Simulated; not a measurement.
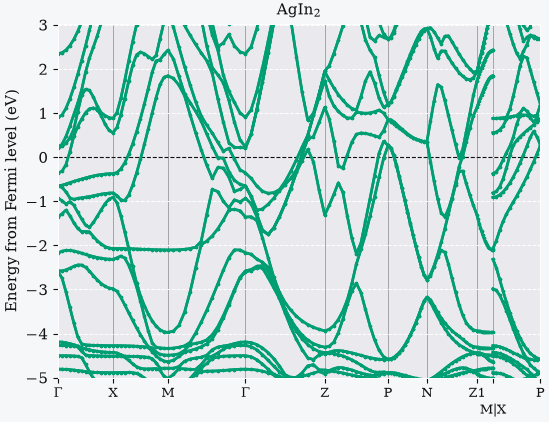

Band structure. Energies are counted from the Fermi level.

**What lattice type does the k path imply?**

A body-centred tetragonal lattice: the path Γ–X–M–Γ–Z–P–N–Z1–M|X–P runs through the special points of its Brillouin zone.

System: AgIn₂, space group I4/mcm, 6 atoms in the primitive cell.

```xyz
6
Lattice="-3.4345 3.4345 2.8020 3.4345 -3.4345 2.8020 3.4345 3.4345 -2.8020" Properties=species:S:1:pos:R:3 pbc="T T T"
In    1.0853    2.3492    0.0000
In   -1.0853    2.3492    2.8020
In    2.3492    1.0853    2.8020
In    4.5198    1.0853    0.0000
Ag    0.0000    0.0000    1.4010
Ag    0.0000    0.0000    4.2030
```

Method: PBEsol, built-in PAW, spin-orbit coupling, no magnetisation, 6×6×6 k mesh, 420 eV cutoff, Fermi-Dirac smearing of 0.05 eV.

**Metal, semiconductor or insulator?**

A metal: bands cross the Fermi level along this path.

**Which levels at P lie nearest to the Fermi level?**

At P the nearest levels lie 4.59 eV below and 0.27 eV above the Fermi level.

The PAW data sets were made with another functional. The k mesh is thin for a metal, so its Fermi level is uncertain. Bands are joined in order of energy, so crossings between the computed points show as kinks or gaps. In reduced coordinates of the cell that was run, X is (0, 0, 0.5), M is (−0.5, 0.5, 0.5), Z is (0.416, 0.416, −0.416), P is (0.25, 0.25, 0.25), N is (0, 0.5, 0) and Z1 is (−0.416, 0.584, 0.416).

Timing: a run of the PBEsol band structure with spin-orbit coupling behind this (6 atoms in its input) took 4.9 min (wall time) on 2 threads of Arm Neoverse V2, with a peak memory of 2.1 GiB. The command was `dft run input.yaml --threads 2 --pin off --max-ram 5632MiB --backend cpu --events-out ev --progress --plain --runs-dir out`. The host was shared, and the program was a development build.
